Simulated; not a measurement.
# RuS2: one candidate structure

Where does RuS2 go from the start given, structure listed in a database for this formula (Pa-3, No. 205)?

Method: DFT r2SCAN, scalar-relativistic, plane waves, PAW.

## Step 1: The starting structure

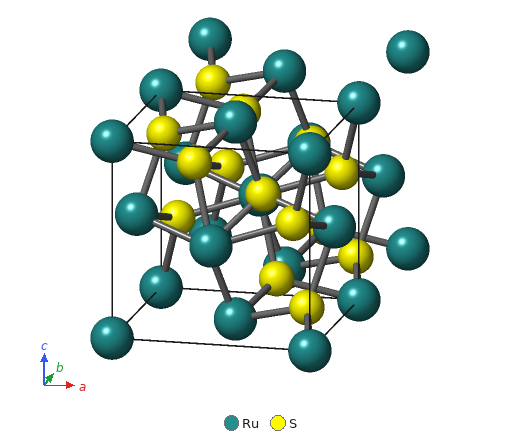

The starting structure, seen slightly off an axis (ruthenium teal, sulfur yellow). 1×2×1 cells are drawn. Atoms on the faces are drawn again on the opposite ones.

Structure file:

```
CELL_PARAMETERS angstrom
5.63061 0.00000 0.00000
0.00000 5.63061 0.00000
0.00000 0.00000 5.63061
ATOMIC_POSITIONS crystal
Ru 0.00000 0.50000 0.50000
Ru 0.50000 0.50000 0.00000
Ru 0.50000 0.00000 0.50000
Ru 0.00000 0.00000 0.00000
S 0.38820 0.11180 0.88820
S 0.11180 0.88820 0.38820
S 0.88820 0.38820 0.11180
S 0.61180 0.61180 0.61180
S 0.38820 0.38820 0.38820
S 0.11180 0.61180 0.88820
S 0.88820 0.11180 0.61180
S 0.61180 0.88820 0.11180
```

## Step 2: Quick check of gap, pressure and forces

Contents of input.yaml:

```yaml
crystal:
  lattice:
    - [5.63060972, 0.0, 0.0]
    - [0.0, 5.63060972, 0.0]
    - [0.0, 0.0, 5.63060972]
  atoms:
    - { symbol: Ru, position: [0.0, 0.5, 0.5], spin: 1.0 }
    - { symbol: Ru, position: [0.5, 0.5, 0.0], spin: 1.0 }
    - { symbol: Ru, position: [0.5, 0.0, 0.5], spin: 1.0 }
    - { symbol: Ru, position: [0.0, 0.0, 0.0], spin: 1.0 }
    - { symbol: S, position: [0.38820417, 0.11179583, 0.88820417] }
    - { symbol: S, position: [0.11179583, 0.88820417, 0.38820417] }
    - { symbol: S, position: [0.88820417, 0.38820417, 0.11179583] }
    - { symbol: S, position: [0.61179583, 0.61179583, 0.61179583] }
    - { symbol: S, position: [0.38820417, 0.38820417, 0.38820417] }
    - { symbol: S, position: [0.11179583, 0.61179583, 0.88820417] }
    - { symbol: S, position: [0.88820417, 0.11179583, 0.61179583] }
    - { symbol: S, position: [0.61179583, 0.88820417, 0.11179583] }
basis:
  ecutwfc: 500
kpoints:
  mp_grid: { grid: [4, 4, 4] }
hamiltonian:
  xc: r2scan
scf:
  occupations: { method: gaussian, width: 0.1 }
  lower_state_search: "off"
output:
  forces: true
  stress: true
  eigenvalues: true
  populations: true
magnetization:
  spin_polarized: true
```

Command:

```bash
dft run input.yaml --threads 1 --pin off --max-ram 2560MiB --backend cpu --events-out ev --progress --plain --runs-dir out
```

Output:

```text
Warning: RAYON_NUM_THREADS=1 ignored (pool sized by the plan → 1); use --threads N
Engine: dft, aarch64-unknown-linux-gnu
Pseudopotentials: kind: paw
Pseudopotential: Ru, paw, valence charge 16, recommended cutoff 500 eV (meta_gga), Ru.paw
Pseudopotential: S, paw, valence charge 6, recommended cutoff 500 eV (meta_gga), S.paw
Functional definition: r2SCAN
  parameter k0 = 0.174
  parameter k1 = 0.065
  parameter a1 = 4.9479
  exchange = r2scan_x(k0 = k0, k1 = k1, a1 = a1)
  correlation = r2scan_c
Crystal: 12 atoms, lattice volume = 178.512 Å³
Basis set: ecut = 500 eV, 4553 PW (Γ), exchange–correlation on 180×180×180 points (64 copies of the dense FFT grid, shifted against one another)
Bands: 70, of which v1, the nominal top of the filled ones, is band 56 counted from 1 (55 counted from 0)
Symmetry: 24 space group operations
Space group: Pa-3 (ITA 205), of the structure as read, at distance tolerance 5.6e-5 Å
Magnetic group: BNS 205.33 (UNI 1535), of the structure as read, at distance tolerance 5.6e-5 Å
k-points: 11 of 64
Non-local potential: Ru, projectors of the file, l = 0: 3, l = 1: 2, l = 2: 2, l = 3: 1
Non-local potential: S, projectors of the file, l = 0: 2, l = 1: 2, l = 2: 2
PAW form: soft (Blöchl's): semilocal exchange-correlation on the pseudo side does not see the compensation charge
PAW frozen core: Ru, regenerated for the run's functional (the file was generated under x = pbe(κ = 0.804, μ = 0.2195149727645171), c = pbe(β = 0.06672455060314922))
PAW frozen core: S, regenerated for the run's functional (the file was generated under x = pbe(κ = 0.804, μ = 0.2195149727645171), c = pbe(β = 0.06672455060314922))
PAW one-centre angular grid: Ru, 590 points (default); XC on 160 Gauss nodes
PAW one-centre angular grid: S, 302 points (default); XC on 160 Gauss nodes
Initial density: superposition of atomic densities (chi_scale 0.1, normalization cell)
Starting moments: Σ|m| = 4 μB on 4 of 12 sites
Initial wavefunctions: pseudopotential atomic-orbital guess
Functional: x = r2scan, c = r2scan; τ floored in thin density (d = 2e-4 eV/Å³)
SCF iter   1: F=-30813.776889 eV  HF=-30817.368529 eV  |F-HF|=3.59e0  |Δ(HF+E_count)|=         —  Δρ=6.51e-2 (↑6.51e-2 ↓3.70e-2)  dr2=8.40e0  dr2_τ=2.58e-1  dr2_m=1.50e0  M=0.027 μB ∫|m|=1.420 μB  β_m=0.30  ethr=3.10e-3  ⟨swp⟩=6.9  Hψ=6126  notcnv=0
preconditioner: auto → Resta (q_TF=auto, 2.524 Å⁻¹)  ε∞=8.0  [insulator: Δε(μ)=0.671 eV  Ē_g=9.372 eV  σ=0.100 eV  W_gap=0.68  n_scr=56 (ndim 8)  ℏωp=24.9 eV  f_vac=0.000  D(μ)=0.73/eV (n_scr^D=0)  ε∞_Penn≈8.0]
spin=Collinear: Resta preconditioning applied to the charge; magnetization (m = ρ↑ − ρ↓) channel mixes plain (no charge-response kernel on spin).
SCF iter   2: F=-30817.451387 eV  HF=-30817.228089 eV  |F-HF|=2.23e-1  |Δ(HF+E_count)|=   1.40e-1  Δρ=4.04e-2 (↑4.04e-2 ↓3.16e-2)  dr2=2.11e0  dr2_τ=5.23e-2  dr2_m=8.49e-1  M=0.000 μB ∫|m|=1.118 μB  β_m=0.30  ethr=3.10e-3  ⟨swp⟩=2.7  Hψ=2879  notcnv=0  defer=161  κ⁻¹=1.0e0(r=1)
SCF iter   3: F=-30817.682808 eV  HF=-30817.441230 eV  |F-HF|=2.42e-1  |Δ(HF+E_count)|=   2.13e-1  Δρ=2.48e-2 (↑2.48e-2 ↓2.41e-2)  dr2=8.31e-1  dr2_τ=1.82e-2  dr2_m=4.76e-1  M=0.000 μB ∫|m|=0.893 μB  β_m=0.30  ethr=1.88e-3  ⟨swp⟩=2.3  Hψ=1830  notcnv=0  defer=161  κ⁻¹=2.2e-2(r=2)
SCF iter   4: F=-30817.758965 eV  HF=-30817.633420 eV  |F-HF|=1.26e-1  |Δ(HF+E_count)|=   1.92e-1  Δρ=1.29e-2 (↑1.28e-2 ↓1.29e-2)  dr2=1.68e-2  dr2_τ=4.50e-3  dr2_m=2.65e-1  M=0.000 μB ∫|m|=0.720 μB  β_m=0.30  ethr=7.42e-4  ⟨swp⟩=2.7  Hψ=2628  notcnv=0  defer=161  κ⁻¹=1.5e-4(r=3)
SCF iter   5: F=-30817.769776 eV  HF=-30817.699171 eV  |F-HF|=7.06e-2  |Δ(HF+E_count)|=   6.58e-2  Δρ=9.78e-3 (↑9.69e-3 ↓9.78e-3)  dr2=1.03e-2  dr2_τ=2.18e-3  dr2_m=1.51e-1  M=0.000 μB ∫|m|=0.585 μB  β_m=0.30  ethr=1.50e-5  ⟨swp⟩=2.2  Hψ=2363  notcnv=0  defer=156  κ⁻¹=1.1e-4(r=4)
SCF iter   6: F=-30817.777814 eV  HF=-30817.739544 eV  |F-HF|=3.83e-2  |Δ(HF+E_count)|=   4.04e-2  Δρ=7.40e-3 (↑7.40e-3 ↓7.21e-3)  dr2=5.38e-4  dr2_τ=1.21e-3  dr2_m=8.69e-2  M=0.000 μB ∫|m|=0.475 μB  β_m=0.30  ethr=9.21e-6  ⟨swp⟩=2.0  Hψ=2324  notcnv=0  defer=156  κ⁻¹=3.1e-6(r=5)
SCF iter   7: F=-30817.782013 eV  HF=-30817.759525 eV  |F-HF|=2.25e-2  |Δ(HF+E_count)|=   2.00e-2  Δρ=5.58e-3 (↑5.56e-3 ↓5.58e-3)  dr2=1.70e-4  dr2_τ=6.94e-4  dr2_m=5.08e-2  M=0.000 μB ∫|m|=0.385 μB  β_m=0.30  ethr=4.80e-7  ⟨swp⟩=2.8  Hψ=2928  notcnv=0  defer=156
Mixer restart at iter 7: flushing history
spin-set hold released at iteration 7 (site moments contracting): the magnetisation degrees of freedom join the quasi-Newton model from the next iteration; the mixer history was flushed
SCF iter   8: F=-30817.784735 eV  HF=-30817.771235 eV  |F-HF|=1.35e-2  |Δ(HF+E_count)|=   1.17e-2  Δρ=4.29e-3 (↑4.29e-3 ↓4.27e-3)  dr2=8.62e-5  dr2_τ=4.04e-4  dr2_m=2.99e-2  M=0.000 μB ∫|m|=0.313 μB  β_m=0.30  ethr=1.52e-7  ⟨swp⟩=2.9  Hψ=2934  notcnv=0  defer=156  κ⁻¹=1.0e0(r=1)
SCF iter   9: F=-30817.789533 eV  HF=-30817.788924 eV  |F-HF|=6.08e-4  |Δ(HF+E_count)|=   1.77e-2  Δρ=5.05e-4 (↑5.05e-4 ↓4.69e-4)  dr2=1.19e-5  dr2_τ=3.77e-6  dr2_m=3.86e-4  M=-0.000 μB ∫|m|=0.069 μB  β_m=0.30  ethr=7.70e-8  ⟨swp⟩=3.4  Hψ=3543  notcnv=0  defer=154  κ⁻¹=2.7e-4(r=2)
SCF iter  10: F=-30817.789737 eV  HF=-30817.789598 eV  |F-HF|=1.40e-4  |Δ(HF+E_count)|=   6.73e-4  Δρ=2.38e-4 (↑2.26e-4 ↓2.38e-4)  dr2=5.17e-6  dr2_τ=9.63e-7  dr2_m=8.70e-5  M=-0.000 μB ∫|m|=0.034 μB  β_m=0.30  ethr=1.06e-8  ⟨swp⟩=3.0  Hψ=3554  notcnv=0  defer=154  κ⁻¹=1.1e-4(r=3)
SCF iter  11: F=-30817.789802 eV  HF=-30817.789789 eV  |F-HF|=1.26e-5  |Δ(HF+E_count)|=   1.92e-4  Δρ=6.87e-5 (↑6.38e-5 ↓6.87e-5)  dr2=9.30e-7  dr2_τ=1.73e-7  dr2_m=7.03e-6  M=-0.000 μB ∫|m|=0.011 μB  β_m=0.30  ethr=4.62e-9  ⟨swp⟩=3.0  Hψ=3814  notcnv=0  defer=154  κ⁻¹=9.0e-5(r=4)
SCF iter  12: F=-30817.789809 eV  HF=-30817.789805 eV  |F-HF|=3.81e-6  |Δ(HF+E_count)|=   1.60e-5  Δρ=3.29e-5 (↑3.20e-5 ↓3.29e-5)  dr2=2.56e-8  dr2_τ=2.24e-8  dr2_m=1.71e-6  M=-0.000 μB ∫|m|=0.004 μB  β_m=0.30  ethr=8.93e-11  ⟨swp⟩=9.1  Hψ=9232  notcnv=0  κ⁻¹=4.5e-6(r=5)
iter 13 did not close the SCF: its close was put off for a magnetic moment that had not settled (scf_convergence_deferred on its scf_iter line)
SCF iter  13: F=-30817.789811 eV  HF=-30817.789811 eV  |F-HF|=4.10e-8  |Δ(HF+E_count)|=   5.26e-6  Δρ=4.01e-6 (↑4.01e-6 ↓3.53e-6)  dr2=1.08e-8  dr2_τ=9.76e-10  dr2_m=2.13e-8  M=-0.000 μB ∫|m|=0.000 μB  β_m=0.30  ethr=2.28e-11  ⟨swp⟩=6.0  Hψ=6964  notcnv=0  κ⁻¹=2.1e-7(r=6)
iter 14 did not close the SCF: its close was put off for a magnetic moment that had not settled (scf_convergence_deferred on its scf_iter line)
SCF iter  14: F=-30817.789811 eV  HF=-30817.789811 eV  |F-HF|=2.39e-8  |Δ(HF+E_count)|=   3.48e-8  Δρ=2.82e-6 (↑2.82e-6 ↓2.52e-6)  dr2=1.04e-9  dr2_τ=4.54e-10  dr2_m=1.11e-8  M=0.000 μB ∫|m|=0.000 μB  β_m=0.30  ethr=9.66e-12  ⟨swp⟩=1.5  Hψ=4278  notcnv=0  κ⁻¹=4.2e-8(r=7)
iter 15 did not close the SCF: its close was put off for a magnetic moment that had not settled (scf_convergence_deferred on its scf_iter line)
SCF iter  15: F=-30817.789811 eV  HF=-30817.789811 eV  |F-HF|=4.58e-10  |Δ(HF+E_count)|=   3.33e-8  Δρ=4.53e-7 (↑4.53e-7 ↓4.08e-7)  dr2=5.30e-11  dr2_τ=3.76e-12  dr2_m=2.91e-10  M=0.000 μB ∫|m|=0.000 μB  β_m=0.30  ethr=1.00e-12  ⟨swp⟩=1.0  Hψ=5478  notcnv=0  κ⁻¹=2.6e-9(r=8)
iter 16 did not close the SCF: its close was put off for a magnetic moment that had not settled (scf_convergence_deferred on its scf_iter line)
SCF iter  16: F=-30817.789811 eV  HF=-30817.789811 eV  |F-HF|=1.46e-10  |Δ(HF+E_count)|=  4.80e-10  Δρ=3.01e-7 (↑3.01e-7 ↓2.75e-7)  dr2=2.39e-11  dr2_τ=2.25e-12  dr2_m=1.27e-10  M=0.000 μB ∫|m|=0.000 μB  β_m=0.30  ethr=1.00e-12  ⟨swp⟩=1.0  Hψ=3632  notcnv=0  κ⁻¹=7.4e-10(r=8)
SCF iter  17: F=-30817.789811 eV  HF=-30817.789811 eV  |F-HF|=3.64e-12  |Δ(HF+E_count)|=  2.44e-10  Δρ=5.72e-8 (↑5.72e-8 ↓5.71e-8)  dr2=7.40e-13  dr2_τ=1.43e-13  dr2_m=4.85e-12  M=0.000 μB ∫|m|=0.000 μB  ethr=1.00e-12  ⟨swp⟩=1.0  Hψ=3913  notcnv=0
WARN: the starting moments were not kept: the SCF closed with an absolute magnetisation of 5.9e-6 μB, where they sum to 4 μB in size (4 sites). That is at most 0.1 of that sum. Measured as dr2_m measures the in/out step, that magnetisation stands 1.8e-12 eV from none, at or under the dr2_threshold of 1.0e-7 eV: it is no larger than a step whose dr2_m would equal this threshold. The system may hold no moment; this SCF shows only that its start led to no more than that. To try another start: raise the starting moments (crystal.atoms[].spin, magnetization.per_species, magnetization.initial_magnetization, or on a non-collinear deck that types none of these the spinor_matrix: blocks that start its atoms; where the total moment is fixed, keep their sum and leave initial_magnetization as it is; typed ones take the place of any that the run laid by itself, positive ones on a crystal's lanthanoids without a Hubbard term where scf.initial_density.shell_occupations: [] is typed) or, if the notice of its spin-set hold's release reads "site moments contracting" or "site moments show no strong build", lengthen the hold (scf.mixing.spin_hold: { on: { confirm: 4 } }). Each may lead to a state that holds a moment. A second SCF, from the converged charge density, with the starting moments and any scf.initial_density.shell_occupations laid on it anew, would have followed, and was not run: the deck does not ask for one (magnetization.retry_lost_moments is false, the default). To let it run, set magnetization.retry_lost_moments: true and run the deck again, where that key's refused combinations let it; where memory then withholds it, that run's warning says so.
SCF 1 converged in 17 iterations: F = -30817.789811 eV  dr2 = 7.40e-13
this state was not tested for a lower state beside it, because the mixer in use, unlike msr1, does not test its closes by its own steps (another_mixer; see scf.mixing.algorithm and scf.lower_state_search)
SCF converged after 17 iterations
Magnetization: 0.0000 μB (56.0000 up, 56.0000 down)
Absolute magnetization: 0.0000 μB (∫|ρ↑−ρ↓|, with the PAW one-centre terms)
Spin contamination: 0.0000 ħ² per cell (⟨S²⟩ above its minimum at these occupations)
Per-site moments (μB) at R_I (Å): [(1.1055149216961842e-7, 0.9735631745316239), (1.1055149221320429e-7, 0.9735631745316239), (1.1055149249920319e-7, 0.9735631745316239), (1.1055149254791382e-7, 0.9735631745316241), (9.0670813354724e-9, 0.8994884813131431), (9.067081140980677e-9, 0.8994884813131431), (9.067081262383469e-9, 0.8994884813131431), (9.067081253815718e-9, 0.8994884813131431), (9.067081261857715e-9, 0.8994884813131431), (9.06708123843338e-9, 0.8994884813131431), (9.06708127683245e-9, 0.8994884813131431), (9.067081261574645e-9, 0.8994884813131431)]
Free energy (F): -30817.789811 eV
Harris-Foulkes:  -30817.789811 eV  (|F-HF|=3.64e-12)
Internal energy: -30817.789811 eV  (E = F + TS)
E sigma→0 (E₀):  -30817.789811 eV
Fermi energy:    13.493103 eV
--- Per-component energies (eV) ---
  E_band       = -592.772377
  E_kinetic    = 2931.035574
  E_local      = -8176.970814  (includes V_loc(G=0)·N_el)
  E_nonlocal   = 1600.938676
  E_hartree    = 2866.084183
  E_xc         = -1476.782452
  E_vxc        = -1831.058455  (∫ρ·V_xc dr)
  E_paw        = -18794.565671  (= ΣΔE_a)
  E_vpaw       = -958.507603  (= ΣTr[D̂ρ^β])
  E_aug_tail   = 0.000350  (compensation charges beyond the density's cutoff)
  E_vtau       = 109.621547  (kinetic-family band-sum trace: ∫τ·v_τ [+ j·A + Jᵃ·Aᵃ] dr)
  E_ewald      = -9765.407701
  E_core_change = -2.121956  (= ΣΔE_core)
  E_smearing   = -0.000000  (= −TS)
  E_closure    = 0.000000  (closes the sum)
  Σ components = -30817.789811   (vs F -30817.789811, Δ=0.00e0)
--- Forces (eV/Å), atoms counted from 1 ---
  atom   1  Ru     0.00000000    -0.00000000    -0.00000000
  atom   2  Ru     0.00000000    -0.00000000    -0.00000000
  atom   3  Ru     0.00000000    -0.00000000     0.00000000
  atom   4  Ru     0.00000000    -0.00000000     0.00000000
  atom   5  S     -0.02690532     0.02690532    -0.02690532
  atom   6  S      0.02690532    -0.02690532    -0.02690532
  atom   7  S     -0.02690532    -0.02690532     0.02690532
  atom   8  S      0.02690532     0.02690532     0.02690532
  atom   9  S     -0.02690532    -0.02690532    -0.02690532
  atom  10  S      0.02690532     0.02690532    -0.02690532
  atom  11  S     -0.02690532     0.02690532     0.02690532
  atom  12  S      0.02690532    -0.02690532     0.02690532
  max |Σ_I F_I| component: 1.04e-17 eV/Å
--- Stress (GPa, compression-positive) ---
        0.138987      -0.000000       0.000000
       -0.000000       0.138987       0.000000
        0.000000       0.000000       0.138987
  P = ⅓ Tr σ = 0.1390 GPa (1.390 kbar)
--- Band table (eV; the first three rows and the last of 22) ---
  k-point 0 ↑: bands = ["-60.7975", "-60.7964", "-60.7964", "-60.7964", "-30.1505", "-30.1505", "-30.1505", "-30.1400", "-30.1400", "-30.1367", "-30.1367", "-30.1367", "-29.9427", "-29.9388", "-29.9388", "-29.9388", "-3.8241", "-2.3420", "-2.3420", "-2.3420", "0.6966", "0.6966", "0.6966", "1.7090", "6.0925", "6.0925", "6.0925", "7.6894", "7.6894", "7.6894", "8.0165", "8.0165", "8.0165", "8.1129", "8.5220", "8.5220", "8.5409", "8.5409", "8.8369", "8.8369", "8.8369", "10.4251", "10.4251", "10.4251", "11.4304", "11.4304", "11.4304", "12.2728", "12.2728", "12.4286", "12.4286", "12.4286", "12.5046", "12.5046", "12.5046", "12.7712", "13.9515", "15.8795", "15.8795", "15.8795", "15.9532", "15.9532", "15.9532", "18.1571", "18.1571", "18.1571", "18.4500", "18.4500", "20.5499", "20.5499"]
  k-point 1 ↑: bands = ["-60.7973", "-60.7965", "-60.7964", "-60.7964", "-30.1491", "-30.1490", "-30.1490", "-30.1415", "-30.1395", "-30.1382", "-30.1381", "-30.1372", "-29.9422", "-29.9395", "-29.9390", "-29.9390", "-3.6140", "-2.5477", "-2.2666", "-2.2626", "0.6007", "0.6598", "0.6959", "1.3675", "6.1255", "6.1647", "6.2141", "7.0331", "7.1089", "7.6157", "7.7743", "8.0576", "8.1469", "8.1556", "8.3593", "8.4923", "8.5020", "8.7428", "9.2862", "9.5588", "9.6303", "9.8944", "10.0639", "10.9501", "11.6575", "11.8498", "12.0139", "12.0580", "12.0906", "12.3355", "12.3700", "12.4338", "12.5004", "12.5970", "12.7770", "12.8378", "14.5957", "15.4773", "15.7704", "15.8564", "15.9473", "16.0037", "16.3143", "17.1892", "17.6704", "17.8092", "17.8548", "18.1290", "20.3724", "20.7469"]
  k-point 2 ↑: bands = ["-60.7969", "-60.7969", "-60.7964", "-60.7964", "-30.1470", "-30.1470", "-30.1453", "-30.1453", "-30.1402", "-30.1402", "-30.1384", "-30.1384", "-29.9409", "-29.9409", "-29.9391", "-29.9391", "-3.0843", "-3.0843", "-2.1813", "-2.1813", "0.5788", "0.5788", "0.8651", "0.8651", "6.0946", "6.0946", "6.3576", "6.3576", "7.1628", "7.1628", "8.1279", "8.1279", "8.1646", "8.1646", "8.4964", "8.4964", "9.0247", "9.0247", "9.2220", "9.2220", "10.0378", "10.0378", "10.3908", "10.3908", "11.7115", "11.7115", "12.0853", "12.0853", "12.3940", "12.3940", "12.5611", "12.5611", "12.7440", "12.7440", "13.0159", "13.0159", "15.3655", "15.3655", "15.5461", "15.5461", "16.4741", "16.4741", "16.6114", "16.6114", "16.6705", "16.6705", "17.7103", "17.7103", "20.0326", "20.0326"]
  k-point 10 ↓: bands = ["-60.7967", "-60.7967", "-60.7967", "-60.7967", "-30.1500", "-30.1500", "-30.1500", "-30.1500", "-30.1359", "-30.1359", "-30.1359", "-30.1359", "-29.9398", "-29.9398", "-29.9398", "-29.9398", "-2.3063", "-2.3063", "-2.3063", "-2.3063", "0.0498", "0.0498", "0.0498", "0.0498", "6.2540", "6.2540", "6.2540", "6.2540", "7.5878", "7.5878", "7.5878", "7.5878", "7.7854", "7.7854", "7.7854", "7.7854", "11.0926", "11.0926", "11.0926", "11.0926", "11.2687", "11.2687", "11.2687", "11.2687", "11.4478", "11.4478", "11.4478", "11.4478", "11.5165", "11.5165", "11.5165", "11.5165", "12.3283", "12.3283", "12.3283", "12.3283", "15.5831", "15.5831", "15.5831", "15.5831", "16.7434", "16.7434", "16.7434", "16.7434", "17.1650", "17.1650", "17.1650", "17.1650", "20.3976", "20.3976"]
--- Löwdin populations: 12 sites ---
  site symbol       q [e]    m [muB]
     0     Ru     15.8940     0.0000
     1     Ru     15.8940     0.0000
     2     Ru     15.8940     0.0000
     3     Ru     15.8940     0.0000
     4      S      5.9242    -0.0000
     5      S      5.9242    -0.0000
     6      S      5.9242    -0.0000
     7      S      5.9242    -0.0000
     8      S      5.9242    -0.0000
     9      S      5.9242    -0.0000
    10      S      5.9242    -0.0000
    11      S      5.9242    -0.0000
  spilling = 0.009199 (of n_electrons = 112.000000)
```

It took 98 s on 1 thread of Arm Neoverse V2, shared host; peak memory 0.96 GiB.

Per atom:

| atom | Löwdin electrons |
| --- | --- |
| Ru1 | 15.89 |
| Ru2 | 15.89 |
| Ru3 | 15.89 |
| Ru4 | 15.89 |
| S5 | 5.92 |
| S6 | 5.92 |
| S7 | 5.92 |
| S8 | 5.92 |
| S9 | 5.92 |
| S10 | 5.92 |
| S11 | 5.92 |
| S12 | 5.92 |

The Löwdin counts miss 1.03 of the 112 electrons, which the atomic orbitals do not span, so they are no charges.

Read-out: pressure 0.1 GPa, largest force 0.05 eV/Å, gap on this mesh 0.94 eV. The gap decides the next run's mesh: 6×6×6 points and a smearing of 0.02 eV.

(Continued in part 2 of 2.)
